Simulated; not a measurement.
# Infrared lines of AlN

AlN, cubic, space group F4̄3m (No. 216); a = 4.403 Å. The modes were computed with PBE by linear response (a plane-wave cutoff of 420 eV and 12 × 12 × 12 k-points), at the computed lattice constants. Each line is drawn with a width of 6 cm⁻¹, chosen for the plot; the lines are those of transverse modes, and the longitudinal ones of polar modes lie higher.

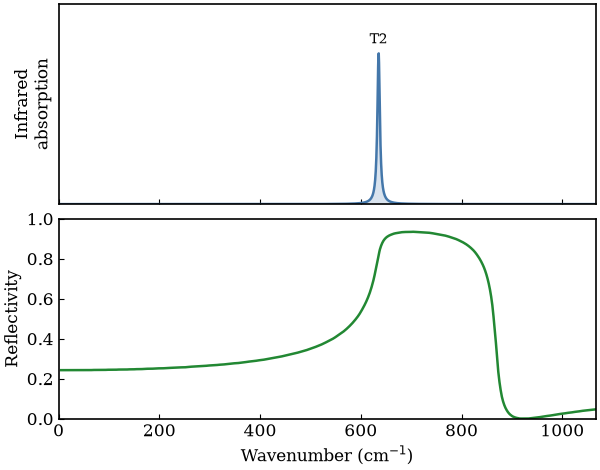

With two atoms in the primitive cell there are 3 optical modes. The two transverse ones lie at 635.4 cm⁻¹; the longitudinal one is lifted by its electric field. The vibrations raise the dielectric constant from 4.62 (electrons alone) to 8.65. By the Lyddane–Sachs–Teller relation the longitudinal partner of the single infrared mode then lies at 869 cm⁻¹. More than 80 % of the light is reflected from about 635 to 835 cm⁻¹: the reststrahlen band. The reflectivity treats each mode as an oscillator whose damping is assumed to be 2 % of its frequency.

AlN normally takes another structure (P6₃mc).

Cost of the run (DFPT phonons, PBE, AlN, 2 atoms, k-mesh 12×12×12, cutoff 420 eV): 4.6 s of wall time on 4 threads of Arm Neoverse V2, shared host.
